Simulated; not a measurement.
**SiH4O: single-point calculation**

SiH4O, computed with RKS CAM-B3LYP-D4/def2-TZVPP.

The geometry comes from this level: PBE0-D4/def2-TZVP.

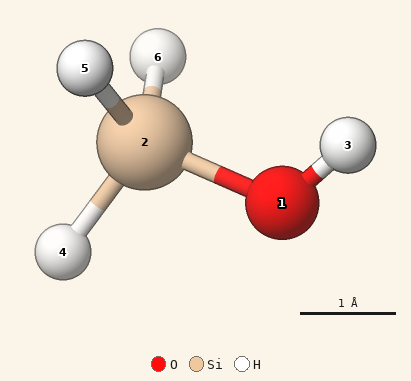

The input geometry (ball-and-stick view, seen at a tilt; atoms are numbered from 1 in the order of the input). Bond lengths as drawn: H–O 0.96 Å, H–Si 1.48 to 1.49 Å and O–Si 1.65 Å.

### Summary

| quantity | value |
| --- | --- |
| outcome | converged |
| total energy | −9991.5792 eV |
| mean-field energy | −9991.5265 eV |
| dispersion energy | −0.0527 eV |
| SCF solution under orbital rotations | stable |
| hardware | 4 CPU threads, shared host |
| wall time | 0.55 s (CPU time 1.6 s) |
| peak memory | 1.4 GiB |

### The input
```yaml
crystal:
  periodic: [false, false, false]
  atoms:
    - {symbol: O, position_ang: [1.005951, 1.525223, -0.684420]}
    - {symbol: Si, position_ang: [-0.256154, 1.669877, -1.733957]}
    - {symbol: H, position_ang: [1.829585, 1.171324, -1.020980]}
    - {symbol: H, position_ang: [-1.376567, 2.232508, -0.946638]}
    - {symbol: H, position_ang: [0.072341, 2.578549, -2.866835]}
    - {symbol: H, position_ang: [-0.650309, 0.352192, -2.304361]}
basis:
  gaussian: {orbitals: def2-TZVPP}
hamiltonian: {xc: {name: CAM-B3LYP}, dispersion: d4}
```

Command:
```bash
dft run in.yaml --threads 4 --pin off --events-out ev --progress --plain --max-ram 66560MiB --backend cpu
```

### Log
```
Functional definition: CAM-B3LYP
  name "CAM-B3LYP"
  cite "Yanai, Tew & Handy, Chem. Phys. Lett. 393, 51 (2004) doi:10.1016/j.cplett.2004.06.011"
  cite "Iikura, Tsuneda, Yanai & Hirao, J. Chem. Phys. 115, 3540 (2001) doi:10.1063/1.1383587"
  cite "Becke, Phys. Rev. A 38, 3098 (1988) doi:10.1103/PhysRevA.38.3098"
  cite "Lee, Yang & Parr, Phys. Rev. B 37, 785 (1988) doi:10.1103/PhysRevB.37.785"
  cite "Vosko, Wilk & Nusair, Can. J. Phys. 58, 1200 (1980) doi:10.1139/p80-159"
  parameter alpha = 0.19
  parameter beta = 0.46
  parameter omega = 0.33/bohr
  parameter ac = 0.81
  # Exact exchange under (alpha + beta erf(omega r))/r, Becke's under what is left of 1/r.
  exchange = (1 - alpha - beta)*b88_x + beta*b88_x_sr(omega) + alpha*exact_x + beta*exact_x_lr(omega)
  correlation = (1 - ac)*vwn5_c + ac*lyp_c
678 factors; their error is unknown
177 factors; integrals over basis functions are off by at most 1.3e-5 eV
mean field evaluation 1: about -9987.6658 eV, gradient 5.0e1 eV
mean field evaluation 2: about -9983.7721 eV, gradient 6.9e1 eV
mean field evaluation 4: about -9991.5136 eV, gradient 5.3e-1 eV
mean field evaluation 8: about -9991.5264 eV, gradient 1.6e-1 eV
mean field -9991.52637838 eV, -367.1818219057 hartree, gradient 8.3e-5 eV, S^2 0.000000; 0 other end points of the search recorded, 0 dependent functions left out
reference -9991.52648032 eV, -367.1818256519 hartree; 13, 13 occupied and 116, 116 virtual orbitals, 678 factors
Total energy: -9991.57918549 eV, -367.1837625310 hartree
```

Hardware used: 4 threads of AMD EPYC 7R13. The machine was shared, and the program was a development build.
